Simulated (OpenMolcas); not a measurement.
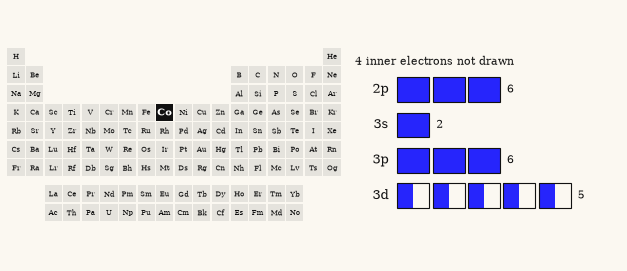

Left, the place of cobalt in the periodic table; right, the outer shells of the leading configuration of the lowest level: a box for each of the 2l + 1 orbitals, shaded by the share of the shell that is filled, with the electron count at the right.

**Multiconfigurational calculation: Co⁴⁺ (part 1 of 2)**

System: Co⁴⁺, among 5 point charges of −2.5 e at 2 Å, square pyramid (C4v), axial distortion 0.95, whose field is part of the energies.
Method: state-averaged CASSCF, active space 5 electrons in the shell 3d, basis ANO-RCC-VDZP, DKH2 scalar Hamiltonian, spin-orbit coupling by RASSI with atomic mean-field integrals (OpenMolcas).

Results in brief:

- outcome: converged
- energy of the lowest spin-free term: −1401.42353 hartree
- energy of the lowest spin-orbit level: −1401.42377 hartree
- largest spread among components of a term: 0.0 cm⁻¹
- hardware: 1 thread of Arm Neoverse V2, 24 GiB of memory available, shared host
- wall time: 21 s

Remarks:

Without dynamic correlation the splittings between terms come out too large, often by 20 to 50 %. To bear in mind: point charges lack covalency, field too small at true ligand charges; small active space favours high spin, ground spin may be wrong.

The input:
```
&GATEWAY
Coord
1

Co 0.0 0.0 0.0
Basis=ANO-RCC-VDZP
Group=NoSym
NoMove
AngMom=0.0 0.0 0.0
AMFI
XField
5 Angstrom 0
2.000000 0.000000 0.000000 -2.500000
0.000000 2.000000 0.000000 -2.500000
-2.000000 0.000000 0.000000 -2.500000
0.000000 -2.000000 0.000000 -2.500000
0.000000 0.000000 1.900000 -2.500000
&SEWARD
&RASSCF
FileOrb=start.orb
Symmetry=1
Spin=6
nActEl=5 0 0
Inactive=9
Ras2=5
CIRoot=1 1 1
SDav=1
CIMx=300
Iter=120 100
PrWF=0.3
OrbListing=Nothing
MaxOrb=0
>>> COPY $Project.JobIph JOB001
&RASSCF
FileOrb=start.orb
Symmetry=1
Spin=4
nActEl=5 0 0
Inactive=9
Ras2=5
CIRoot=24 24 1
SDav=24
CIMx=300
Iter=120 100
PrWF=0.3
OrbListing=Nothing
MaxOrb=0
>>> COPY $Project.JobIph JOB002
&RASSCF
FileOrb=start.orb
Symmetry=1
Spin=2
nActEl=5 0 0
Inactive=9
Ras2=5
CIRoot=75 75 1
SDav=75
CIMx=300
Iter=120 100
PrWF=0.3
OrbListing=Nothing
MaxOrb=0
>>> COPY $Project.JobIph JOB003
&RASSI
NrOfJobIphs=3 1 24 75
1
1 2 3 4 5 6 7 8 9 10 11 12 13 14 15 16 17 18 19 20 21 22 23 24
1 2 3 4 5 6 7 8 9 10 11 12 13 14 15 16 17 18 19 20 21 22 23 24 25 26 27
28 29 30 31 32 33 34 35 36 37 38 39 40 41 42 43 44 45 46 47 48 49 50 51
52 53 54 55 56 57 58 59 60 61 62 63 64 65 66 67 68 69 70 71 72 73 74 75
IphNames
JOB001
JOB002
JOB003
EJob
SpinOrbit
DIPRint=1.0
SOCoupling=1000.0
Subsets=2
Property=9
'ANGMOM' 1 'ANGMOM' 2 'ANGMOM' 3 'MLTPL  1' 1 'MLTPL  1' 2 'MLTPL  1' 3
'AMFI' 1 'AMFI' 2 'AMFI' 3
SOProperty=3
'ANGMOM' 1 'ANGMOM' 2 'ANGMOM' 3
```

The file start.orb holds starting orbitals from an earlier step. A driver script formed the levels outside the program, from RASSI's spin-orbit matrix and the active-space energies, averaged over the components of each term or state.

Command:
```bash
OMP_NUM_THREADS=1 MOLCAS_MEM=1689 MOLCAS_PROJECT=a pymolcas a.inp > a.log  # once for each step of the input, in one work folder
```

Output (extracts):
```
--- SEWARD ---
Basis set label: CO.ANO-RCC...5S4P2D1F.

      Electronic valence basis set:
      ------------------
      Associated Effective Charge  27.000000 au
      Associated Actual Charge     27.000000 au
      Nuclear Model: Point charge

      Shell  nPrim  nBasis  Cartesian Spherical Contaminant
         s      21       5        X
         p      15       4        X
         d      10       2                 X
         f       6       1                 X
                  Relativistic Douglas-Kroll-Hess integrals:
                    - DKH order of Hamiltonian: 2
                    - DKH order of Properties : 0
                  Atomic mean-field integrals
--- RASSCF ---
Wave function specifications:
      -----------------------------

      Number of closed shell electrons          18
      Number of electrons in active shells       5
      Max number of holes in RAS1 space          0
      Max nr of electrons in RAS3 space          0
      Number of inactive orbitals                9
      Number of active orbitals                  5
      Number of secondary orbitals              20
      Spin quantum number                      2.5
      State symmetry                             1
Orbital specifications:
      -----------------------

      Symmetry species                           1
                                                 a
      Frozen orbitals                            0
      Inactive orbitals                          9
      Active orbitals                            5
      RAS1 orbitals                              0
      RAS2 orbitals                              5
      RAS3 orbitals                              0
      Secondary orbitals                        20
      Deleted orbitals                           0
      Number of basis functions                 34
      Number of CSFs                             1
      Number of root(s) required                 1
      Iter CI   SX   CI       RASSCF       Energy    max ROT     max BLB   max BLB  Level Ln srch  Step   QN
          iter iter root      energy       change     param      element    value   shift minimum  type update
 Nr of preliminary CI iterations:   1
      Total energies have been shifted. Add                -1000.00 au
        1   1    8    1  -400.64115757    0.00E+00   2.29E-01*   7  20 1 -7.27E-01*  0.00   0.00    SX    NO
        2   1    8    1  -401.39254174   -7.51E-01*  3.10E-02    9  22 1  3.23E-01*  0.29   0.00    SX    NO
        3   1    8    1  -401.42071308   -2.82E-02*  1.86E-02   14  27 1  3.80E-02*  0.18   0.00    SX    NO
        4   1    7    1  -401.42307554   -2.36E-03* -6.35E-03    9  22 1  2.94E-02*  0.23   0.00    SX    NO
        5   1    7    1  -401.42345908   -3.84E-04*  1.97E-03    7  20 1 -1.00E-02*  0.21   0.71    QN   YES
        6   1    6    1  -401.42353471   -7.56E-05*  1.61E-04    9  12 1  3.20E-04*  0.21   1.01    QN   YES
        7   1    5    1  -401.42353484   -1.28E-07*  8.73E-05    9  12 1  9.05E-05   0.21   1.14    QN   YES
        8   1    5    1  -401.42353485   -1.11E-08*  2.84E-05   12  16 1 -2.03E-05   0.21   0.82    QN   YES
        9   1    3    1  -401.42353485   -9.34E-10  -7.00E-07    9  22 1 -3.08E-06   0.21   1.01    QN   YES
      Convergence after  9 iterations
       10   1    3    1  -401.42353485   -8.64E-12  -7.00E-07    9  12 1  5.52E-07   0.21   1.01    QN   YES
      Natural orbitals and occupation numbers for root  1
      sym 1:   1.000000   1.000000   1.000000   1.000000   1.000000
::    RASSCF root number  1 Total energy:  -1401.42353485
--- RASSCF ---
Wave function specifications:
      -----------------------------

      Number of closed shell electrons          18
      Number of electrons in active shells       5
      Max number of holes in RAS1 space          0
      Max nr of electrons in RAS3 space          0
      Number of inactive orbitals                9
      Number of active orbitals                  5
      Number of secondary orbitals              20
      Spin quantum number                      1.5
      State symmetry                             1
Orbital specifications:
      -----------------------

      Symmetry species                           1
                                                 a
      Frozen orbitals                            0
      Inactive orbitals                          9
      Active orbitals                            5
      RAS1 orbitals                              0
      RAS2 orbitals                              5
      RAS3 orbitals                              0
      Secondary orbitals                        20
      Deleted orbitals                           0
      Number of basis functions                 34
      Number of CSFs                            24
      Number of root(s) required                24
      Iter CI   SX   CI       RASSCF       Energy    max ROT     max BLB   max BLB  Level Ln srch  Step   QN
          iter iter root      energy       change     param      element    value   shift minimum  type update
 Nr of preliminary CI iterations:   1
      Total energies have been shifted. Add                -1000.00 au
        1   1    7    0  -401.17864984    0.00E+00  -1.31E-02   10  23 1 -2.55E-02*  0.21   0.00    SX    NO
        2   1    7    0  -401.17993876   -1.29E-03* -3.04E-03    9  21 1 -1.94E-02*  0.18   0.00    SX    NO
        3   1    7    0  -401.18006654   -1.28E-04*  1.73E-03    8  20 1  5.24E-03*  0.19   0.00    SX    NO
        4   1    7    0  -401.18008761   -2.11E-05* -6.68E-04    9  21 1 -2.73E-03*  0.19   0.00    SX    NO
        5   1    6    0  -401.18009137   -3.76E-06* -2.09E-04    9  21 1  1.09E-03*  0.19   0.70    QN   YES
        6   1    4    0  -401.18009222   -8.50E-07*  6.00E-06    7  12 1 -7.52E-06   0.19   1.00    QN   YES
        7   1    4    0  -401.18009222   -1.17E-10   2.13E-06    8  20 1 -1.69E-06   0.19   1.09    QN   YES
      Convergence after  7 iterations
        8   1    4    0  -401.18009222   -1.07E-11   2.13E-06   12  16 1  3.49E-07   0.19   1.09    QN   YES
      Natural orbitals and occupation numbers for root  1
      sym 1:   1.016199   1.436177   0.992897   0.991023   0.563704
      Natural orbitals and occupation numbers for root  2
      sym 1:   1.436177   0.991023   1.016199   0.992897   0.563704
      Natural orbitals and occupation numbers for root  3
      sym 1:   1.000000   1.000000   1.187154   1.000000   0.812846
::    RASSCF root number  1 Total energy:  -1401.23586579
::    RASSCF root number  2 Total energy:  -1401.23586579
::    RASSCF root number  3 Total energy:  -1401.23386733
::    RASSCF root number  4 Total energy:  -1401.23349935
::    RASSCF root number  5 Total energy:  -1401.23303649
::    RASSCF root number  6 Total energy:  -1401.23303649
::    RASSCF root number  7 Total energy:  -1401.23260539
::    RASSCF root number  8 Total energy:  -1401.23213633
::    RASSCF root number  9 Total energy:  -1401.22999225
::    RASSCF root number 10 Total energy:  -1401.20713181
::    RASSCF root number 11 Total energy:  -1401.20713181
::    RASSCF root number 12 Total energy:  -1401.19700143
::    RASSCF root number 13 Total energy:  -1401.18997150
::    RASSCF root number 14 Total energy:  -1401.18783277
::    RASSCF root number 15 Total energy:  -1401.18340735
::    RASSCF root number 16 Total energy:  -1401.18067201
::    RASSCF root number 17 Total energy:  -1401.18067201
::    RASSCF root number 18 Total energy:  -1401.10240889
::    RASSCF root number 19 Total energy:  -1401.10073824
::    RASSCF root number 20 Total energy:  -1401.10073824
::    RASSCF root number 21 Total energy:  -1401.10029182
::    RASSCF root number 22 Total energy:  -1401.09524979
::    RASSCF root number 23 Total energy:  -1401.09524979
::    RASSCF root number 24 Total energy:  -1401.09381060
--- RASSCF ---
Wave function specifications:
      -----------------------------

      Number of closed shell electrons          18
      Number of electrons in active shells       5
      Max number of holes in RAS1 space          0
      Max nr of electrons in RAS3 space          0
      Number of inactive orbitals                9
      Number of active orbitals                  5
      Number of secondary orbitals              20
      Spin quantum number                      0.5
      State symmetry                             1
Orbital specifications:
      -----------------------

      Symmetry species                           1
                                                 a
      Frozen orbitals                            0
      Inactive orbitals                          9
      Active orbitals                            5
      RAS1 orbitals                              0
      RAS2 orbitals                              5
      RAS3 orbitals                              0
      Secondary orbitals                        20
      Deleted orbitals                           0
      Number of basis functions                 34
      Number of CSFs                            75
      Number of root(s) required                75
      Iter CI   SX   CI       RASSCF       Energy    max ROT     max BLB   max BLB  Level Ln srch  Step   QN
          iter iter root      energy       change     param      element    value   shift minimum  type update
 Nr of preliminary CI iterations:   1
      Total energies have been shifted. Add                -1000.00 au
        1   1    7    0  -401.03489816    0.00E+00   6.63E-03   14  27 1 -1.47E-02*  0.18   0.00    SX    NO
        2   1    7    0  -401.03536710   -4.69E-04* -1.64E-03    8  20 1 -1.20E-02*  0.17   0.00    SX    NO
        3   1    7    0  -401.03541623   -4.91E-05* -9.21E-04    9  21 1  3.40E-03*  0.17   0.00    SX    NO
        4   1    6    0  -401.03542476   -8.52E-06* -3.71E-04    9  21 1 -1.78E-03*  0.17   0.00    SX    NO
        5   1    6    0  -401.03542636   -1.60E-06* -1.17E-04    9  21 1  7.34E-04*  0.17   0.70    QN   YES
        6   1    4    0  -401.03542674   -3.82E-07*  1.11E-06    8  20 1 -4.36E-06   0.17   1.00    QN   YES
        7   1    3    0  -401.03542674   -2.43E-11   2.98E-07    8  20 1 -9.26E-07   0.17   1.19    QN   YES
      Convergence after  7 iterations
        8   1    3    0  -401.03542674   -1.14E-12   2.98E-07   12  16 1  6.07E-08   0.17   1.19    QN   YES
      Natural orbitals and occupation numbers for root  1
      sym 1:   1.316556   0.699986   1.316556   1.063256   0.603645
      Natural orbitals and occupation numbers for root  2
      sym 1:   1.340854   0.830456   1.037257   1.163632   0.627800
      Natural orbitals and occupation numbers for root  3
      sym 1:   1.037257   0.830456   1.340854   1.163632   0.627800
::    RASSCF root number  1 Total energy:  -1401.15468302
::    RASSCF root number  2 Total energy:  -1401.15379336
::    RASSCF root number  3 Total energy:  -1401.15379336
::    RASSCF root number  4 Total energy:  -1401.15230635
::    RASSCF root number  5 Total energy:  -1401.15217104
::    RASSCF root number  6 Total energy:  -1401.15182713
::    RASSCF root number  7 Total energy:  -1401.15174714
::    RASSCF root number  8 Total energy:  -1401.15174714
::    RASSCF root number  9 Total energy:  -1401.15078761
::    RASSCF root number 10 Total energy:  -1401.15057800
::    RASSCF root number 11 Total energy:  -1401.15054406
::    RASSCF root number 12 Total energy:  -1401.15054406
::    RASSCF root number 13 Total energy:  -1401.15038836
::    RASSCF root number 14 Total energy:  -1401.12424555
::    RASSCF root number 15 Total energy:  -1401.11917929
::    RASSCF root number 16 Total energy:  -1401.11917929
::    RASSCF root number 17 Total energy:  -1401.11556268
::    RASSCF root number 18 Total energy:  -1401.11541533
::    RASSCF root number 19 Total energy:  -1401.10999767
::    RASSCF root number 20 Total energy:  -1401.10916616
::    RASSCF root number 21 Total energy:  -1401.10916616
::    RASSCF root number 22 Total energy:  -1401.10838946
::    RASSCF root number 23 Total energy:  -1401.10838946
::    RASSCF root number 24 Total energy:  -1401.10473434
::    RASSCF root number 25 Total energy:  -1401.09809006
::    RASSCF root number 26 Total energy:  -1401.09677815
::    RASSCF root number 27 Total energy:  -1401.09613481
::    RASSCF root number 28 Total energy:  -1401.09613481
::    RASSCF root number 29 Total energy:  -1401.09514809
::    RASSCF root number 30 Total energy:  -1401.09430055
```

(Continued in part 2.)
